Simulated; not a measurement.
## Run report: Ge₅₃Si, single-point calculation (part 1 of 2)

The run: single-point calculation of Ge₅₃Si (defect cell, 54 atoms in the cell). Method and program: DFT PBE, scalar-relativistic, plane waves, PAW, spin-polarised.

The structure derives from an entry of the Crystallography Open Database.

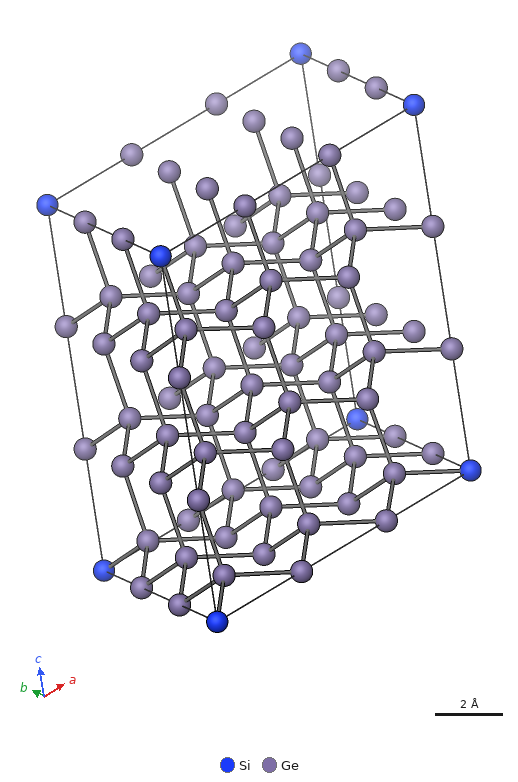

*The structure (ball-and-stick view of the cell of the calculation, seen slightly off an axis). An atom can appear more than once, as a periodic image.*

Near neighbours in the periodic cell (some may lie outside the picture): Si has 4 Ge at 2.41 Å; Ge has 4 Ge at 2.45 to 2.46 Å; Ge has 3 Ge at 2.46 Å and 1 Si at 2.41 Å.

Key numbers

| quantity | value |
| --- | --- |
| outcome | converged |
| electrons treated | 746 |
| free energy | −228248.5052 eV |
| Fermi energy | 8.660 eV |
| gap on the k-point mesh | 0.07 eV |
| net moment of the cell | 0.00 μB |
| integrated absolute moment | 0.00 μB |
| largest force (length of the vector) | 0.010 eV/Å |
| hardware | 8 threads of Arm Neoverse V2, 24 GiB of memory available, shared host |
| wall time | 2.2 min (CPU time 17 min) |
| peak memory | 3.1 GiB |

Warnings of the run: some starting moments were not kept. So coarse a mesh can miss the band edges, so the true gap of this method can be much smaller, or zero. The k-point mesh is coarse for a cell of this size, so the results may not be converged.

Input file
```yaml
crystal:
  lattice:
    - [0.0, 8.48673, 8.48673]
    - [8.48673, 0.0, 8.48673]
    - [8.48673, 8.48673, 0.0]
  atoms:
    - { symbol: Si, position: [-5.2979e-06, -4.56344e-05, 4.57526e-05], spin: 0.2 }
    - { symbol: Ge, position: [9.4721e-06, -0.0001045201, 0.332690817] }
    - { symbol: Ge, position: [-2.9104e-06, -9.78808e-05, 0.667577918] }
    - { symbol: Ge, position: [-0.0001086046, 0.3325700867, -9.42959e-05] }
    - { symbol: Ge, position: [0.0002114532, 0.3333230314, 0.3332725754] }
    - { symbol: Ge, position: [-4.65469e-05, 0.3325926688, 0.6676604904] }
    - { symbol: Ge, position: [-0.0001304761, 0.6675829142, -7.17491e-05] }
    - { symbol: Ge, position: [-5.9564e-05, 0.6675333977, 0.3326987445] }
    - { symbol: Ge, position: [-0.0003796873, 0.666778235, 0.6668671305] }
    - { symbol: Ge, position: [0.3328272807, -0.0001790041, -0.0001627781] }
    - { symbol: Ge, position: [0.3333834272, -2.44431e-05, 0.3333491486] }
    - { symbol: Ge, position: [0.3329195718, -0.0001692226, 0.667507448] }
    - { symbol: Ge, position: [0.3332657282, 0.3333020557, 0.0001477703] }
    - { symbol: Ge, position: [0.3333478266, 0.3332955239, 0.3333668515] }
    - { symbol: Ge, position: [0.3333325455, 0.3333694143, 0.6667320696] }
    - { symbol: Ge, position: [0.3327427905, 0.667604147, -0.0001576505] }
    - { symbol: Ge, position: [0.3332750326, 0.666574535, 0.3335037746] }
    - { symbol: Ge, position: [0.3332642641, 0.6666110489, 0.6667263337] }
    - { symbol: Ge, position: [0.6675521092, -4.11271e-05, -9.40683e-05] }
    - { symbol: Ge, position: [0.6675891573, -3.39266e-05, 0.3326800094] }
    - { symbol: Ge, position: [0.6668738388, -0.0001338394, 0.6667266562] }
    - { symbol: Ge, position: [0.667512813, 0.3327357694, -5.89155e-05] }
    - { symbol: Ge, position: [0.6667502165, 0.3333839684, 0.333398427] }
    - { symbol: Ge, position: [0.6667284006, 0.3334105514, 0.6666525339] }
    - { symbol: Ge, position: [0.6667088381, 0.6667657457, -0.0001209148] }
    - { symbol: Ge, position: [0.6666731709, 0.666685205, 0.3333858947] }
    - { symbol: Ge, position: [0.6667684554, 0.6667707771, 0.6667346805] }
    - { symbol: Ge, position: [0.0819929799, 0.0817933316, 0.0817890176], spin: 0.2 }
    - { symbol: Ge, position: [0.0832732631, 0.0832944403, 0.4167542061] }
    - { symbol: Ge, position: [0.0820630469, 0.0818320804, 0.7543789423], spin: 0.2 }
    - { symbol: Ge, position: [0.0831795627, 0.4168996883, 0.0830290512] }
    - { symbol: Ge, position: [0.083264026, 0.4168392196, 0.4168080892] }
    - { symbol: Ge, position: [0.083262033, 0.4168118007, 0.7499475145] }
    - { symbol: Ge, position: [0.0819113144, 0.754477718, 0.0817867153], spin: 0.2 }
    - { symbol: Ge, position: [0.0832126684, 0.7500796912, 0.4167366504] }
    - { symbol: Ge, position: [0.0832145248, 0.7501164329, 0.7499508078] }
    - { symbol: Ge, position: [0.4168073798, 0.0832953297, 0.0831150619] }
    - { symbol: Ge, position: [0.416837064, 0.0832813607, 0.4166513023] }
    - { symbol: Ge, position: [0.4168574867, 0.083435706, 0.7498298729] }
    - { symbol: Ge, position: [0.4167589557, 0.4169067646, 0.0831232318] }
    - { symbol: Ge, position: [0.4167415099, 0.4166902826, 0.4165855023] }
    - { symbol: Ge, position: [0.4167071427, 0.41673274, 0.7499526595] }
    - { symbol: Ge, position: [0.4167209788, 0.7500433339, 0.0832528946] }
    - { symbol: Ge, position: [0.4166685959, 0.7500433139, 0.4165921828] }
    - { symbol: Ge, position: [0.4167738366, 0.7500708135, 0.7498369154] }
    - { symbol: Ge, position: [0.7544072049, 0.0820266031, 0.0817793262], spin: 0.2 }
    - { symbol: Ge, position: [0.7501054859, 0.0834237848, 0.4166010726] }
    - { symbol: Ge, position: [0.7500996381, 0.083464852, 0.7498963426] }
    - { symbol: Ge, position: [0.7499967943, 0.416814729, 0.0832084446] }
    - { symbol: Ge, position: [0.7502194176, 0.416769016, 0.4165060414] }
    - { symbol: Ge, position: [0.7500279001, 0.416811713, 0.7499388419] }
    - { symbol: Ge, position: [0.749991596, 0.7501621085, 0.083194993] }
    - { symbol: Ge, position: [0.7500257441, 0.7501602844, 0.4165941339] }
    - { symbol: Ge, position: [0.7499138362, 0.7501632279, 0.749961846] }
magnetization:
  spin_polarized: true
basis:
  ecutwfc: 420
  fft_grid_basis: typed
kpoints:
  mp_grid: { grid: [1, 1, 1] }
hamiltonian:
  xc: pbe
  pseudopotentials: { kind: paw }
scf:
  occupations: { method: gaussian, width: 0.05 }
output:
  forces: true
  stress: false
  eigenvalues: true
  bader: true
  write_density: true
  volumetric_format: npy
  populations: true
```

Run as:
```bash
dft run input.yaml --threads 8 --pin off --max-ram 16384MiB --backend cpu --events-out ev --progress --plain --runs-dir out
```

Output
```
Engine: dft, aarch64-unknown-linux-gnu
Pseudopotentials: kind: paw
Pseudopotential: Si, paw, valence charge 4, recommended cutoff 420 eV (normal), Si.paw
Pseudopotential: Ge, paw, valence charge 14, recommended cutoff 420 eV (normal), Ge.paw
Functional definition: PBE
  parameter kappa = 0.804
  parameter beta = 0.06672455060314922
  exchange = pbe_x(kappa = kappa, mu = beta*pi^2/3)
  correlation = pbe_c(beta = beta)
Crystal: 54 atoms, lattice volume = 1222.506 Å³
Basis set: ecut = 420 eV, 23973 PW (Γ), exchange–correlation on 162×162×162 points (8 copies of the dense FFT grid, shifted against one another)
Bands: 449, of which v1, the nominal top of the filled ones, is band 373 counted from 1 (372 counted from 0)
Symmetry: 1 space group operations
Space group: P1 (ITA 1), of the structure as read, at distance tolerance 1.1e-4 Å
Magnetic group: BNS 1.1 (UNI 1), of the structure as read, at distance tolerance 1.1e-4 Å
k-points: 1
Non-local potential: Si, projectors of the file, l = 0: 2, l = 1: 2, l = 2: 2
Non-local potential: Ge, projectors of the file, l = 0: 2, l = 1: 2, l = 2: 3, l = 3: 1
PAW form: soft (Blöchl's): semilocal exchange-correlation on the pseudo side does not see the compensation charge
PAW one-centre angular grid: Si, 110 points (default); XC on 64 Gauss nodes
PAW one-centre angular grid: Ge, 590 points (default); XC on 64 Gauss nodes
Initial density: superposition of atomic densities (chi_scale 0.1, normalization cell)
Starting moments: Σ|m| = 1 μB on 5 of 54 sites
Initial wavefunctions: pseudopotential atomic-orbital guess
Functional: x = pbe(κ = 0.804, μ = 0.2195149727645171), c = pbe(β = 0.06672455060314922)
iter 1 solved again at ethr=2.29e-3 eV; its pass at ethr=3.10e-3 eV (dr2=1.71e1 eV) is discarded
SCF iter   1: F=—  HF=-228250.340676 eV  |F-HF|=—  |Δ(HF+E_count)|=         —  Δρ=2.04e-2 (↑2.00e-2 ↓2.04e-2)  dr2=1.71e1  dr2_m=3.15e-1  M=0.307 μB ∫|m|=0.323 μB  β_m=0.30  ethr=2.29e-3  ⟨swp⟩=1.0  Hψ=4228  notcnv=0
preconditioner: auto → Resta (q_TF=auto, 2.513 Å⁻¹)  ε∞=2.7  [insulator: Δε(μ)=0.411 eV  Ē_g=22.322 eV  σ=0.050 eV  W_gap=0.65  n_scr=330 (ndim 8)  ℏωp=29.0 eV  f_vac=0.000  D(μ)=70.83/eV (n_scr^D=724)  ε∞_Penn≈2.7]
spin=Collinear: Resta preconditioning applied to the charge; magnetization (m = ρ↑ − ρ↓) channel mixes plain (no charge-response kernel on spin).
SCF iter   2: F=—  HF=-228249.464889 eV  |F-HF|=—  |Δ(HF+E_count)|=   8.76e-1  Δρ=1.56e-2 (↑1.52e-2 ↓1.56e-2)  dr2=1.02e1  dr2_m=1.57e-1  M=0.269 μB ∫|m|=0.283 μB  β_m=0.30  ethr=2.29e-3  ⟨swp⟩=1.0  Hψ=898  notcnv=0
SCF iter   3: F=—  HF=-228248.263147 eV  |F-HF|=—  |Δ(HF+E_count)|=    1.20e0  Δρ=3.43e-3 (↑3.15e-3 ↓3.43e-3)  dr2=1.46e-1  dr2_m=7.81e-2  M=0.159 μB ∫|m|=0.179 μB  β_m=0.30  ethr=1.37e-3  ⟨swp⟩=4.0  Hψ=1785  notcnv=0  defer=1
SCF iter   4: F=—  HF=-228248.346166 eV  |F-HF|=—  |Δ(HF+E_count)|=   8.30e-2  Δρ=2.32e-3 (↑2.24e-3 ↓2.32e-3)  dr2=6.69e-2  dr2_m=3.88e-2  M=0.125 μB ∫|m|=0.143 μB  β_m=0.30  ethr=1.96e-5  ⟨swp⟩=2.0  Hψ=1509  notcnv=0  defer=53
SCF iter   5: F=—  HF=-228248.470232 eV  |F-HF|=—  |Δ(HF+E_count)|=   1.24e-1  Δρ=1.43e-3 (↑1.43e-3 ↓1.38e-3)  dr2=1.17e-2  dr2_m=1.93e-2  M=0.098 μB ∫|m|=0.115 μB  β_m=0.30  ethr=8.97e-6  ⟨swp⟩=2.0  Hψ=1022  notcnv=0  defer=53
SCF iter   6: F=—  HF=-228248.501769 eV  |F-HF|=—  |Δ(HF+E_count)|=   3.15e-2  Δρ=9.57e-4 (↑9.57e-4 ↓9.19e-4)  dr2=8.92e-4  dr2_m=9.60e-3  M=0.080 μB ∫|m|=0.094 μB  β_m=0.30  ethr=1.57e-6  ⟨swp⟩=3.0  Hψ=1552  notcnv=0  defer=53
SCF iter   7: F=—  HF=-228248.503384 eV  |F-HF|=—  |Δ(HF+E_count)|=   1.62e-3  Δρ=6.64e-4 (↑6.64e-4 ↓6.51e-4)  dr2=1.41e-4  dr2_m=4.79e-3  M=0.066 μB ∫|m|=0.077 μB  β_m=0.30  ethr=1.20e-7  ⟨swp⟩=2.0  Hψ=994  notcnv=0  defer=53
Mixer restart at iter 7: flushing history
spin-set hold released at iteration 7 (site moments contracting): the magnetisation degrees of freedom join the quasi-Newton model from the next iteration; the mixer history was flushed
SCF iter   8: F=—  HF=-228248.503920 eV  |F-HF|=—  |Δ(HF+E_count)|=   5.36e-4  Δρ=4.72e-4 (↑4.72e-4 ↓4.58e-4)  dr2=7.66e-5  dr2_m=2.38e-3  M=0.055 μB ∫|m|=0.064 μB  β_m=0.65  ethr=1.90e-8  ⟨swp⟩=2.5  Hψ=1524  notcnv=0  defer=53
SCF iter   9: F=—  HF=-228248.505266 eV  |F-HF|=—  |Δ(HF+E_count)|=   1.35e-3  Δρ=2.72e-5 (↑2.72e-5 ↓2.17e-5)  dr2=1.40e-5  dr2_m=4.16e-6  M=0.018 μB ∫|m|=0.021 μB  β_m=0.59  ethr=1.03e-8  ⟨swp⟩=2.0  Hψ=1524  notcnv=0  defer=53
SCF iter  10: F=—  HF=-228248.505218 eV  |F-HF|=—  |Δ(HF+E_count)|=   4.85e-5  Δρ=1.52e-5 (↑1.52e-5 ↓1.46e-5)  dr2=1.05e-6  dr2_m=2.23e-6  M=0.013 μB ∫|m|=0.016 μB  β_m=0.80  ethr=1.87e-9  ⟨swp⟩=2.0  Hψ=1524  notcnv=0  defer=53
SCF iter  11: F=—  HF=-228248.505228 eV  |F-HF|=—  |Δ(HF+E_count)|=   1.03e-5  Δρ=6.88e-6 (↑6.88e-6 ↓6.38e-6)  dr2=5.11e-7  dr2_m=4.48e-7  M=0.006 μB ∫|m|=0.007 μB  β_m=0.90  ethr=1.41e-10  ⟨swp⟩=3.0  Hψ=1448  notcnv=0  defer=53
SCF iter  12: F=—  HF=-228248.505230 eV  |F-HF|=—  |Δ(HF+E_count)|=   2.17e-6  Δρ=2.50e-6 (↑2.50e-6 ↓2.23e-6)  dr2=7.25e-7  dr2_m=3.08e-8  M=0.002 μB ∫|m|=0.002 μB  β_m=0.71  ethr=6.85e-11  ⟨swp⟩=2.5  Hψ=1525  notcnv=0  defer=53
SCF iter  13: F=—  HF=-228248.505230 eV  |F-HF|=—  |Δ(HF+E_count)|=   1.37e-7  Δρ=9.17e-7 (↑7.63e-7 ↓9.17e-7)  dr2=1.99e-9  dr2_m=7.14e-9  M=0.001 μB ∫|m|=0.001 μB  β_m=0.85  ethr=1.34e-11  ⟨swp⟩=9.5  Hψ=4413  notcnv=0
SCF iter  14: F=-228248.505230 eV  HF=-228248.505230 eV  |F-HF|=1.34e-9  |Δ(HF+E_count)|=   1.67e-8  Δρ=2.27e-7 (↑1.76e-7 ↓2.27e-7)  dr2=1.26e-9  dr2_m=3.12e-10  M=0.000 μB ∫|m|=0.000 μB  ethr=1.00e-12  ⟨swp⟩=2.0  Hψ=1653  notcnv=0
SCF 1 converged in 14 iterations: F = -228248.505230 eV  dr2 = 1.26e-9
  greatest PAW one-centre occupation: 0.998 electrons in one spin orbital (limit 2), on the Ge atom at site 9 (counted from 0), in its partial waves of l = 2
```

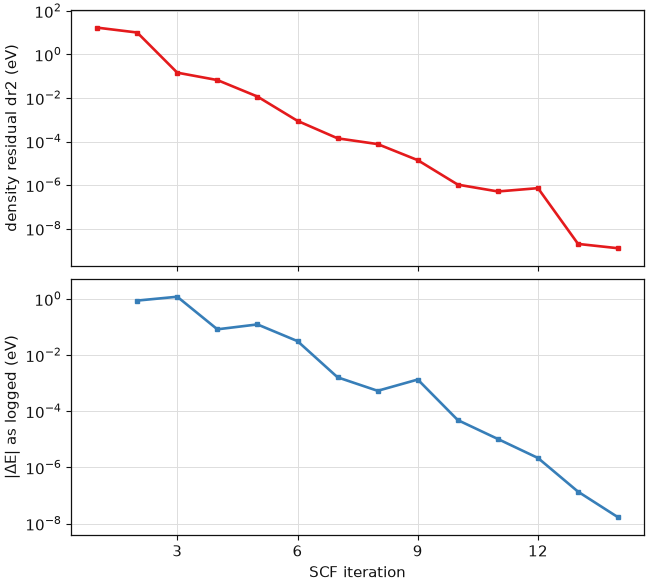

*Convergence of the self-consistent field: density residual dr2 and size of the energy change against the SCF iteration.*

The residual falls almost steadily, with no more than small rises.

```
WARN: the starting moments were not kept: the SCF closed with an absolute magnetisation of 1.8e-4 μB, where they sum to 1 μB in size (5 sites). That is at most 0.1 of that sum. Measured as dr2_m measures the in/out step, that magnetisation stands 1.8e-10 eV from none, at or under the dr2_threshold of 1.0e-7 eV: it is no larger than a step whose dr2_m would equal this threshold. The system may hold no moment; this SCF shows only that its start led to no more than that. To try another start: raise the starting moments (crystal.atoms[].spin, magnetization.per_species, magnetization.initial_magnetization, or on a non-collinear deck that types none of these the spinor_matrix: blocks that start its atoms; where the total moment is fixed, keep their sum and leave initial_magnetization as it is; typed ones take the place of any that the run laid by itself, positive ones on a crystal's lanthanoids without a Hubbard term where scf.initial_density.shell_occupations: [] is typed) or, if the notice of its spin-set hold's release reads "site moments contracting" or "site moments show no strong build", lengthen the hold (scf.mixing.spin_hold: { on: { confirm: 4 } }). Each may lead to a state that holds a moment. A second SCF, from the converged charge density, with the starting moments and any scf.initial_density.shell_occupations laid on it anew, would have followed, and was not run: the deck does not ask for one (magnetization.retry_lost_moments is false, the default). To let it run, set magnetization.retry_lost_moments: true and run the deck again, where that key's refused combinations let it; where memory then withholds it, that run's warning says so.
SCF converged after 14 iterations
Magnetization: 0.0002 μB (373.0001 up, 372.9999 down)
Absolute magnetization: 0.0002 μB (∫|ρ↑−ρ↓|, with the PAW one-centre terms)
Spin contamination: 0.0000 ħ² per cell (⟨S²⟩ above its minimum at these occupations)
Per-site moments (μB) at R_I (Å): [(-2.2838609985962494e-6, 0.9923021498486072), (2.1880515497398496e-6, 1.0098490532109625), (2.2600708350335285e-6, 1.0097307847795332), (2.2334166888374416e-6, 1.0101718797624524), (2.156046430105977e-6, 1.0105549641026152), (2.268950313921768e-6, 1.0098494555705504), (2.215814498544804e-6, 1.010099969256851), (2.178461250738941e-6, 1.010013417271497), (2.141989908976487e-6, 1.0094007513675414), (2.210921263374576e-6, 1.009694639658787), (2.176772065630908e-6, 1.0103132062579263), (2.25711703783111e-6, 1.0096247144992), (2.1113477812347133e-6, 1.0106154473239841), (2.1657713979170834e-6, 1.0106158152420361), (2.317197957999429e-6, 1.0103195982270088), (2.208344285595951e-6, 1.0098987635733376), (2.2585260766035806e-6, 1.0101195915070562), (2.30655799149049e-6, 1.0100953072273637), (2.2223856901544087e-6, 1.0097735240945966), (2.196615631417891e-6, 1.0098088909584682), (2.1501594152872196e-6, 1.0093866260122113), (2.237171081518414e-6, 1.0099087553253145), (2.2776688551921007e-6, 1.0104261994321246), (2.3222005509998416e-6, 1.0103675685485942), (2.1080251442113704e-6, 1.01025258421335), (2.2659917160561282e-6, 1.0102488045976643), (2.1459753002522583e-6, 1.0096372478464197), (1.3058370740401012e-6, 0.9927221021911222), (1.7419518079163111e-6, 1.010703312651594), (1.1389307208217033e-6, 0.9930711319516615), (1.8831050971981502e-6, 1.0109374318869482), (1.773933348335463e-6, 1.0109264281133523), (2.103786637295856e-6, 1.0098494555705504), (1.3442039127570543e-6, 0.9923021498486072), (2.1488705840552027e-6, 1.0098490532109625), (2.113603974905929e-6, 1.0097307847795332), (1.846583658124529e-6, 1.0106154473239841), (1.719741643258211e-6, 1.0106444853903764), (2.0907950051088115e-6, 1.0100512152082295), (1.8708164475361937e-6, 1.010885085775812), (2.1700952208131036e-6, 1.0101195915070562), (2.1503458523531055e-6, 1.0100953072273637), (2.188553581578378e-6, 1.009694639658787), (2.1767845092496626e-6, 1.0103132062579263), (2.1054750498935795e-6, 1.0096247144992), (1.279738376669268e-6, 0.9927505613016057), (2.1198074395416102e-6, 1.0101692057262865), (2.0856611203729408e-6, 1.0101818578838502), (2.173761546644637e-6, 1.0099087553253145), (2.171580140213987e-6, 1.0102488045976643), (2.095987695740075e-6, 1.0102976304298692), (2.1854076872379107e-6, 1.0097735240945966), (2.1396214775879485e-6, 1.0098088909584682), (2.3106398925401307e-6, 1.0093866260122113)]
Free energy (F): -228248.505230 eV
Harris-Foulkes:  -228248.505230 eV  (|F-HF|=1.34e-9)
Internal energy: -228248.453673 eV  (E = F + TS)
E sigma→0 (E₀):  -228248.479452 eV
Entropy (-TS):   -0.051557 eV (-0.955 meV/atom)
Fermi energy:    8.660115 eV
```
